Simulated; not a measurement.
**Single-point calculation of InSe**

The run: single-point calculation of InSe (P-6m2, 8 atoms in the cell). Method and program: DFT, PBE, dispersion d3bj, plane waves, PAW, PAW set soft_1, spin-polarised.

The structure derives from a Materials Project entry. Figures and captions count atoms from 1; the log counts them from 0 in places.

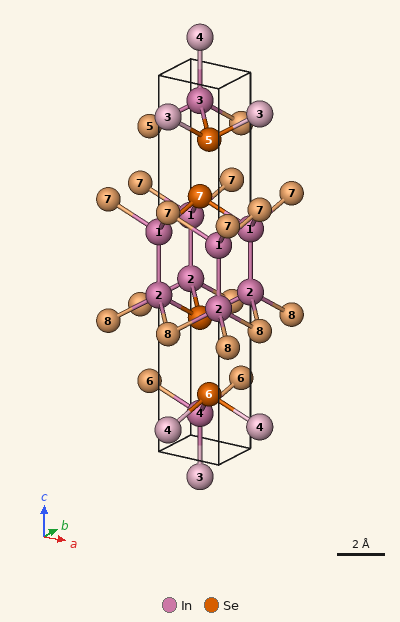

The structure as given in the input (ball-and-stick view of the cell of the calculation, seen slightly off an axis; neighbours outside the cell are drawn fainter; atoms are numbered from 1 in the order of the input). Near neighbours in the crystal (not all of them lie inside the picture): In has 1 In at 2.79 Å and 3 Se at 2.66 Å; Se has 3 In at 2.66 Å.

## Input
```yaml
crystal:
  lattice:
    - [4.0356824589, 0.0, 0.0]
    - [-2.0178412295, 3.495003531, 0.0]
    - [0.0, 0.0, 16.6186309948]
  atoms:
    - { symbol: In, position: [0.0, 0.0, 0.5840412683], spin: 0.2 }
    - { symbol: In, position: [0.0, 0.0, 0.4159587317], spin: 0.2 }
    - { symbol: In, position: [0.3333333333, 0.6666666667, 0.9159648994], spin: 0.2 }
    - { symbol: In, position: [0.3333333333, 0.6666666667, 0.0840351006], spin: 0.2 }
    - { symbol: Se, position: [0.6666666667, 0.3333333333, 0.8386324086], spin: 0.2 }
    - { symbol: Se, position: [0.6666666667, 0.3333333333, 0.1613675914], spin: 0.2 }
    - { symbol: Se, position: [0.3333333333, 0.6666666667, 0.6612855886], spin: 0.2 }
    - { symbol: Se, position: [0.3333333333, 0.6666666667, 0.3387144114], spin: 0.2 }
basis:
  ecutwfc: 420
  precision: f64
kpoints:
  mp_grid: { grid: [9, 9, 2] }
hamiltonian:
  xc: pbe
  pseudopotentials: { kind: paw, paw: { folder: soft_1 } }
  dispersion: d3bj
scf:
  occupations: { method: gaussian, width: 0.02 }
  eigensolver: { kind: davidson }
output:
  forces: true
  eigenvalues: true
  stress: true
magnetization:
  spin_polarized: true
```

Run as:
```bash
dft run input.yaml --threads 4 --pin off --max-ram 8192MiB --backend cpu --events-out ev --progress --plain --runs-dir out
```

## Output
```
Engine: dft, aarch64-unknown-linux-gnu
Pseudopotentials: kind: paw
Pseudopotential: In, paw, valence charge 13, recommended cutoff 420 eV (normal), [file]
Pseudopotential: Se, paw, valence charge 16, recommended cutoff 420 eV (normal), [file]
Functional definition: PBE
  parameter kappa = 0.804
  parameter beta = 0.06672455060314922
  exchange = pbe_x(kappa = kappa, mu = beta*pi^2/3)
  correlation = pbe_c(beta = beta)
Crystal: 8 atoms, lattice volume = 234.401 Å³
Basis set: ecut = 420 eV, 4591 PW (Γ), exchange–correlation on 54×54×240 points (8 copies of the dense FFT grid, shifted against one another)
Bands: 71, of which v1, the nominal top of the filled ones, is band 58 counted from 1 (57 counted from 0)
Symmetry: 12 space group operations
Space group: P-6m2 (ITA 187), of the structure as read, at distance tolerance 6.2e-5 Å
Magnetic group: BNS 187.209 (UNI 1439), of the structure as read, at distance tolerance 6.2e-5 Å
k-points: 24 of 162 (time reversal used)
Non-local potential: In, projectors of the file, l = 0: 2, l = 1: 2, l = 2: 2, l = 3: 1
Non-local potential: Se, projectors of the file, l = 0: 2, l = 1: 2, l = 2: 3, l = 3: 1
PAW form: soft (Blöchl's): semilocal exchange-correlation on the pseudo side does not see the compensation charge
PAW one-centre angular grid: In, 590 points (default); XC on 64 Gauss nodes
PAW one-centre angular grid: Se, 590 points (default); XC on 64 Gauss nodes
Initial density: superposition of atomic densities (chi_scale 0.1, normalization cell, long waves kept (reshape's long-wave potential 0.67 eV rms))
Starting moments: Σ|m| = 1.6 μB on 8 of 8 sites
Initial wavefunctions: pseudopotential atomic-orbital guess
Functional: x = pbe(κ = 0.804, μ = 0.2195149727645171), c = pbe(β = 0.06672455060314922)
iter 1 solved again at ethr=2.43e-2 eV; its pass at ethr=1.00e-1 eV (dr2=2.82e1 eV) is discarded
SCF iter   1: F=—  HF=-44279.519141 eV  |F-HF|=—  |Δ(HF+E_count)|=         —  Δρ=2.95e-2 (↑2.95e-2 ↓2.63e-2)  dr2=2.84e1  dr2_m=4.04e-1  M=0.007 μB ∫|m|=0.042 μB  β_m=0.30  ethr=2.43e-2  ⟨swp⟩=2.4  Hψ=16191  notcnv=0
preconditioner: auto → Kerker (q_TF=auto, 2.426 Å⁻¹)  [metal: Δε(μ)=0.007 eV  Ē_g=14.779 eV  σ=0.020 eV  W_gap=0.18  n_scr=66 (ndim 8)  ℏωp=21.1 eV  f_vac=0.024  D(μ)=0.34/eV (n_scr^D=2)]
spin=Collinear: Kerker preconditioning applied to the charge; magnetization (m = ρ↑ − ρ↓) channel mixes plain (no charge-response kernel on spin).
SCF iter   2: F=—  HF=-44277.538884 eV  |F-HF|=—  |Δ(HF+E_count)|=    1.98e0  Δρ=2.18e-2 (↑2.18e-2 ↓1.91e-2)  dr2=1.76e1  dr2_m=1.99e-1  M=0.000 μB ∫|m|=0.035 μB  β_m=0.30  ethr=2.43e-2  ⟨swp⟩=2.1  Hψ=6821  notcnv=0  defer=1
preconditioner: auto → Resta (q_TF=auto, 2.426 Å⁻¹)  ε∞=3.1  [insulator: Δε(μ)=0.103 eV  Ē_g=14.603 eV  σ=0.020 eV  W_gap=1.00  n_scr=66 (ndim 8)  ℏωp=21.1 eV  f_vac=0.027  D(μ)=0.00/eV (n_scr^D=0)  ε∞_Penn≈3.1]
spin=Collinear: Resta preconditioning applied to the charge; magnetization (m = ρ↑ − ρ↓) channel mixes plain (no charge-response kernel on spin).
iter 3 solved again at ethr=7.18e-4 eV; its pass at ethr=1.52e-2 eV (dr2=8.32e-1 eV) is discarded
SCF iter   3: F=—  HF=-44274.707763 eV  |F-HF|=—  |Δ(HF+E_count)|=    2.83e0  Δρ=1.04e-2 (↑1.04e-2 ↓9.19e-3)  dr2=8.00e-1  dr2_m=9.72e-2  M=0.000 μB ∫|m|=0.026 μB  β_m=0.30  ethr=7.18e-4  ⟨swp⟩=4.5  Hψ=15933  notcnv=0  defer=13
SCF iter   4: F=—  HF=-44274.488257 eV  |F-HF|=—  |Δ(HF+E_count)|=   2.20e-1  Δρ=5.92e-3 (↑5.92e-3 ↓5.16e-3)  dr2=1.85e-1  dr2_m=4.79e-2  M=0.000 μB ∫|m|=0.019 μB  β_m=0.30  ethr=6.90e-4  ⟨swp⟩=4.2  Hψ=9189  notcnv=0  defer=17
SCF iter   5: F=—  HF=-44274.475310 eV  |F-HF|=—  |Δ(HF+E_count)|=   1.29e-2  Δρ=3.74e-3 (↑3.54e-3 ↓3.74e-3)  dr2=2.52e-2  dr2_m=2.36e-2  M=0.000 μB ∫|m|=0.014 μB  β_m=0.30  ethr=1.59e-4  ⟨swp⟩=6.0  Hψ=8465  notcnv=0  defer=23
SCF iter   6: F=—  HF=-44274.474980 eV  |F-HF|=—  |Δ(HF+E_count)|=   3.30e-4  Δρ=2.61e-3 (↑2.17e-3 ↓2.61e-3)  dr2=4.19e-3  dr2_m=1.16e-2  M=0.000 μB ∫|m|=0.011 μB  β_m=0.30  ethr=2.17e-5  ⟨swp⟩=4.1  Hψ=10249  notcnv=0  defer=19
Mixer restart at iter 6: flushing history
spin-set hold released at iteration 6 (site moments contracting): the magnetisation degrees of freedom join the quasi-Newton model from the next iteration; the mixer history was flushed
SCF iter   7: F=—  HF=-44274.475259 eV  |F-HF|=—  |Δ(HF+E_count)|=   2.79e-4  Δρ=1.81e-3 (↑1.56e-3 ↓1.81e-3)  dr2=1.35e-3  dr2_m=5.72e-3  M=0.000 μB ∫|m|=0.009 μB  β_m=0.58  ethr=3.62e-6  ⟨swp⟩=4.4  Hψ=8261  notcnv=0  defer=15
SCF iter   8: F=—  HF=-44274.477974 eV  |F-HF|=—  |Δ(HF+E_count)|=   2.71e-3  Δρ=2.73e-4 (↑2.39e-4 ↓2.73e-4)  dr2=3.43e-4  dr2_m=9.76e-5  M=0.000 μB ∫|m|=0.003 μB  β_m=0.59  ethr=1.16e-6  ⟨swp⟩=4.5  Hψ=8371  notcnv=0  defer=22
SCF iter   9: F=—  HF=-44274.478291 eV  |F-HF|=—  |Δ(HF+E_count)|=   3.17e-4  Δρ=6.41e-5 (↑6.41e-5 ↓6.03e-5)  dr2=5.58e-5  dr2_m=5.80e-7  M=0.000 μB ∫|m|=0.001 μB  β_m=0.80  ethr=2.95e-7  ⟨swp⟩=3.8  Hψ=7154  notcnv=0  defer=12
SCF iter  10: F=—  HF=-44274.478436 eV  |F-HF|=—  |Δ(HF+E_count)|=   1.45e-4  Δρ=2.58e-5 (↑2.05e-5 ↓2.58e-5)  dr2=6.25e-6  dr2_m=5.77e-8  M=0.000 μB ∫|m|=0.000 μB  β_m=0.79  ethr=4.81e-8  ⟨swp⟩=4.1  Hψ=7779  notcnv=0  defer=9
SCF iter  11: F=—  HF=-44274.478451 eV  |F-HF|=—  |Δ(HF+E_count)|=   1.54e-5  Δρ=9.02e-6 (↑9.02e-6 ↓6.58e-6)  dr2=4.23e-7  dr2_m=1.63e-8  M=0.000 μB ∫|m|=0.000 μB  β_m=0.83  ethr=5.39e-9  ⟨swp⟩=4.2  Hψ=9683  notcnv=0  defer=5
SCF iter  12: F=—  HF=-44274.478452 eV  |F-HF|=—  |Δ(HF+E_count)|=   2.05e-7  Δρ=2.18e-6 (↑2.18e-6 ↓1.70e-6)  dr2=3.37e-8  dr2_m=7.18e-10  M=0.000 μB ∫|m|=0.000 μB  β_m=0.89  ethr=3.64e-10  ⟨swp⟩=4.1  Hψ=8010  notcnv=0  defer=5
SCF iter  13: F=-44274.478452 eV  HF=-44274.478452 eV  |F-HF|=5.60e-9  |Δ(HF+E_count)|=   8.27e-8  Δρ=6.25e-7 (↑5.63e-7 ↓6.25e-7)  dr2=6.63e-9  dr2_m=7.08e-11  M=0.000 μB ∫|m|=0.000 μB  ethr=2.91e-11  ⟨swp⟩=4.0  Hψ=7899  notcnv=0  defer=6
SCF 1 converged in 13 iterations: F = -44274.478452 eV  dr2 = 6.63e-9
  Residual-converged pass: ⟨swp⟩=2.7  Hψ=6099  notcnv=0  max |occ|·‖R‖ = 6.7e-6 eV (tolerance 6.7e-6 eV)  dr2=7.10e-9  dr2_m=7.86e-11  dr2_onsite=4.13e-10  max |Δocc| = 1.6e-29
  greatest PAW one-centre occupation: 1.000 electrons in one spin orbital (limit 2), on the Se atom at site 7 (counted from 0), in its partial waves of l = 2
```

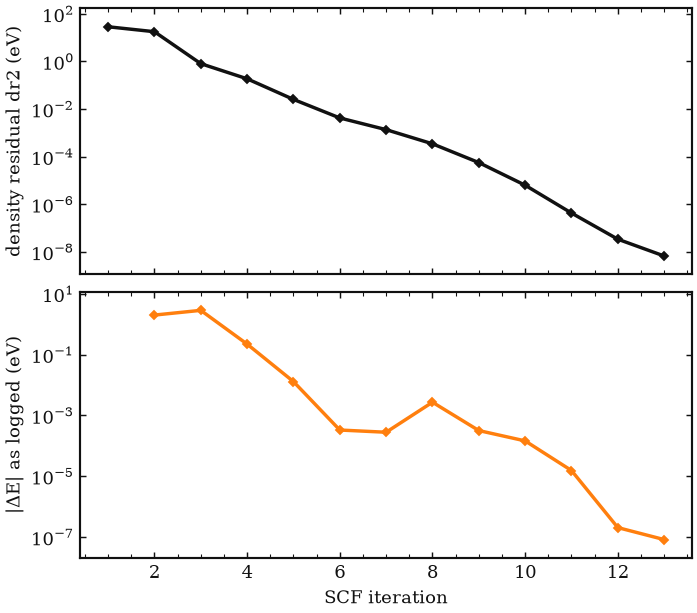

Convergence of the self-consistent field: density residual dr2 and size of the energy change against the SCF iteration. The residual falls at every step.

```
WARN: the starting moments were not kept: the SCF closed with an absolute magnetisation of 1.5e-5 μB, where they sum to 1.6 μB in size (8 sites). That is at most 0.1 of that sum. Measured as dr2_m measures the in/out step, that magnetisation stands 7.5e-12 eV from none, at or under the dr2_threshold of 1.0e-7 eV: it is no larger than a step whose dr2_m would equal this threshold. The system may hold no moment; this SCF shows only that its start led to no more than that. To try another start: raise the starting moments (crystal.atoms[].spin, magnetization.per_species, magnetization.initial_magnetization, or on a non-collinear deck that types none of these the spinor_matrix: blocks that start its atoms; where the total moment is fixed, keep their sum and leave initial_magnetization as it is; typed ones take the place of any that the run laid by itself, positive ones on a crystal's lanthanoids without a Hubbard term where scf.initial_density.shell_occupations: [] is typed) or, if the notice of its spin-set hold's release reads "site moments contracting" or "site moments show no strong build", lengthen the hold (scf.mixing.spin_hold: { on: { confirm: 4 } }). Each may lead to a state that holds a moment. A second SCF, from the converged charge density, with the starting moments and any scf.initial_density.shell_occupations laid on it anew, would have followed, and was not run: the deck does not ask for one (magnetization.retry_lost_moments is false, the default). To let it run, set magnetization.retry_lost_moments: true and run the deck again, where that key's refused combinations let it; where memory then withholds it, that run's warning says so.
SCF converged after 13 iterations
Magnetization: 0.0000 μB (58.0000 up, 58.0000 down)
Absolute magnetization: 0.0000 μB (∫|ρ↑−ρ↓|, with the PAW one-centre terms)
Spin contamination: 0.0000 ħ² per cell (⟨S²⟩ above its minimum at these occupations)
Per-site moments (μB) at R_I (Å): [(2.2456061795771017e-7, 1.0973417581631326), (2.2456061834748488e-7, 1.0973417581631326), (1.4514953947851792e-7, 1.0976335521936407), (1.451495383674259e-7, 1.0976335521936404), (-1.4003159547385842e-6, 1.0976335521936407), (-1.4003159543761345e-6, 1.0976335521936404), (-1.514694246386891e-6, 1.0973417581631326), (-1.5146942467248603e-6, 1.0973417581631326)]
Free energy (F): -44274.478452 eV
Harris-Foulkes:  -44274.478452 eV  (|F-HF|=5.60e-9)
Internal energy: -44274.478452 eV  (E = F + TS)
E sigma→0 (E₀):  -44274.478452 eV
Fermi energy:    7.316950 eV
--- Per-component energies (eV) ---
  E_band       = -1841.737234
  E_kinetic    = 1315.421254
  E_local      = -16410.670302  (includes V_loc(G=0)·N_el)
  E_nonlocal   = -108.733686
  E_hartree    = 7971.337474
  E_xc         = -911.147522
  E_vxc        = -717.579609  (∫ρ·V_xc dr)
  E_paw        = -25358.471205  (= ΣΔE_a)
  E_vpaw       = -1862.850843  (= ΣTr[D̂ρ^β])
  E_aug_tail   = -0.000903  (compensation charges beyond the density's cutoff)
  E_ewald      = -10769.816035
  E_disp       = -2.397527  (pairwise vdW)
  E_smearing   = -0.000000  (= −TS)
  E_closure    = -0.000000  (closes the sum)
  Σ components = -44274.478452   (vs F -44274.478452, Δ=0.00e0)
--- Forces (eV/Å), atoms counted from 1 ---
  atom   1  In    -0.00000000     0.00000000     0.00178424
  atom   2  In    -0.00000000     0.00000000    -0.00178424
  atom   3  In    -0.00000000     0.00000000    -0.00180501
  atom   4  In    -0.00000000     0.00000000     0.00180501
  atom   5  Se    -0.00000000    -0.00000000     0.00150675
  atom   6  Se    -0.00000000    -0.00000000    -0.00150675
  atom   7  Se     0.00000000    -0.00000000    -0.00275120
  atom   8  Se     0.00000000    -0.00000000     0.00275120
  max |Σ_I F_I| component: 9.05e-17 eV/Å
--- Stress (GPa, compression-positive) ---
       -0.000876      -0.000000      -0.000000
       -0.000000      -0.000876       0.000000
       -0.000000       0.000000      -0.015181
  P = ⅓ Tr σ = -0.0056 GPa (-0.056 kbar)
--- Band table (eV; the first three rows and the last of 48) ---
  k-point 0 ↑: bands = ["-40.3304", "-40.3304", "-40.3304", "-40.3304", "-40.3278", "-40.3278", "-40.3278", "-40.3278", "-40.3040", "-40.3040", "-40.3040", "-40.3040", "-40.3007", "-40.3007", "-40.3007", "-40.3007", "-40.2943", "-40.2943", "-40.2906", "-40.2906", "-7.6766", "-7.6676", "-7.4893", "-7.4893", "-7.4800", "-7.4800", "-7.4047", "-7.4047", "-7.3981", "-7.3981", "-7.3956", "-7.3956", "-7.3887", "-7.3887", "-7.2222", "-7.2222", "-7.2128", "-7.2128", "-7.1971", "-7.1864", "-6.3639", "-6.2348", "-6.0458", "-5.9050", "0.8070", "1.1803", "2.8120", "3.7575", "5.5706", "5.7195", "5.7195", "5.7889", "5.7889", "5.9285", "5.9285", "6.0065", "6.0065", "7.1686", "7.4653", "8.8666", "9.1783", "9.2691", "11.3170", "11.3170", "11.4152", "11.4152", "12.2635", "12.5558", "12.5558", "12.7047", "12.7047"]
  k-point 1 ↑: bands = ["-40.3304", "-40.3304", "-40.3304", "-40.3304", "-40.3278", "-40.3278", "-40.3278", "-40.3278", "-40.3040", "-40.3040", "-40.3040", "-40.3040", "-40.3007", "-40.3007", "-40.3007", "-40.3007", "-40.2943", "-40.2943", "-40.2906", "-40.2906", "-7.6766", "-7.6676", "-7.4893", "-7.4893", "-7.4800", "-7.4800", "-7.4047", "-7.4047", "-7.3981", "-7.3981", "-7.3956", "-7.3956", "-7.3887", "-7.3887", "-7.2222", "-7.2222", "-7.2128", "-7.2128", "-7.1957", "-7.1880", "-6.3126", "-6.3122", "-5.9628", "-5.9620", "0.9658", "0.9724", "3.2509", "3.2563", "5.7463", "5.7463", "5.7499", "5.7499", "5.9716", "5.9716", "5.9756", "5.9756", "6.1925", "6.2348", "8.2920", "8.3789", "9.2413", "9.2710", "11.3587", "11.3587", "11.3691", "11.3691", "12.5502", "12.6170", "12.6253", "12.6253", "12.6374"]
  k-point 2 ↑: bands = ["-40.3304", "-40.3304", "-40.3304", "-40.3304", "-40.3278", "-40.3278", "-40.3278", "-40.3278", "-40.3041", "-40.3041", "-40.3040", "-40.3040", "-40.3007", "-40.3007", "-40.3007", "-40.3007", "-40.2942", "-40.2942", "-40.2906", "-40.2906", "-7.6761", "-7.6673", "-7.5308", "-7.5196", "-7.4877", "-7.4784", "-7.4531", "-7.4417", "-7.4014", "-7.3964", "-7.3920", "-7.3920", "-7.3873", "-7.3826", "-7.2510", "-7.2409", "-7.2233", "-7.2138", "-7.1543", "-7.1457", "-6.2336", "-6.1121", "-5.9305", "-5.7966", "0.8938", "1.2108", "2.8727", "3.5168", "4.9477", "5.1165", "5.2000", "5.5531", "5.5808", "5.6380", "5.8010", "5.8975", "5.9765", "7.0735", "8.2509", "9.0945", "9.7516", "9.7724", "10.7965", "10.8794", "11.4192", "11.5457", "11.9432", "12.2681", "12.5320", "12.7830", "12.9930"]
  k-point 23 ↓: bands = ["-40.3303", "-40.3303", "-40.3303", "-40.3303", "-40.3276", "-40.3276", "-40.3276", "-40.3276", "-40.3041", "-40.3041", "-40.3041", "-40.3041", "-40.3007", "-40.3007", "-40.3007", "-40.3007", "-40.2941", "-40.2941", "-40.2905", "-40.2905", "-7.7856", "-7.7779", "-7.6907", "-7.6835", "-7.6178", "-7.6086", "-7.5095", "-7.5001", "-7.3978", "-7.3884", "-7.3597", "-7.3504", "-7.3475", "-7.3383", "-7.2566", "-7.2547", "-7.2472", "-7.2453", "-7.0563", "-7.0472", "-4.9444", "-4.9414", "-4.8816", "-4.8784", "0.9368", "0.9482", "1.6977", "1.7187", "3.1832", "3.2615", "3.4346", "3.5403", "4.5674", "4.6738", "4.6860", "5.0541", "5.2776", "5.6179", "8.7181", "8.9996", "9.3708", "9.6370", "10.2303", "10.5500", "11.2836", "11.7569", "12.6995", "12.7634", "13.6502", "13.7243", "13.7582"]
```

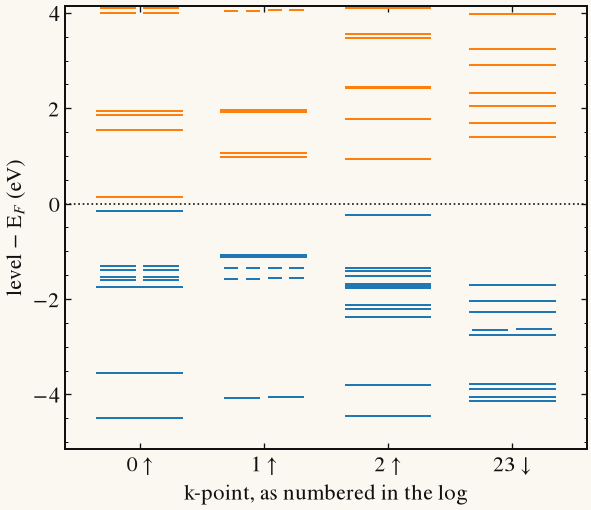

Kohn–Sham levels near the Fermi level (dotted) at the few k-points that the log prints; levels within 0.02 eV of each other stand side by side. Among these points the highest filled and lowest empty levels are 0.30 eV apart, which is the gap on the mesh.

## Key numbers

- outcome: converged
- space group (tolerance 0.01 Å): P-6m2 (187)
- electrons treated: 116
- free energy: −44274.4785 eV
- Fermi energy: 7.317 eV
- gap on the k-point mesh: 0.30 eV
- net moment of the cell: 0.00 μB
- integrated absolute moment: 0.00 μB
- pressure: −0.01 GPa
- largest force (length of the vector): 0.003 eV/Å
- hardware: 4 threads of Arm Neoverse V1, 24 GiB of memory available, shared host
- wall time: 58 s (CPU time 3.8 min)
- peak memory: 0.88 GiB

## Remarks

Settings chosen away from the usual ones: magnetization set to {"spin_polarized": true}; scf.eigensolver.kind set to davidson; basis.precision set to f64. Warnings of the run: some starting moments were not kept.
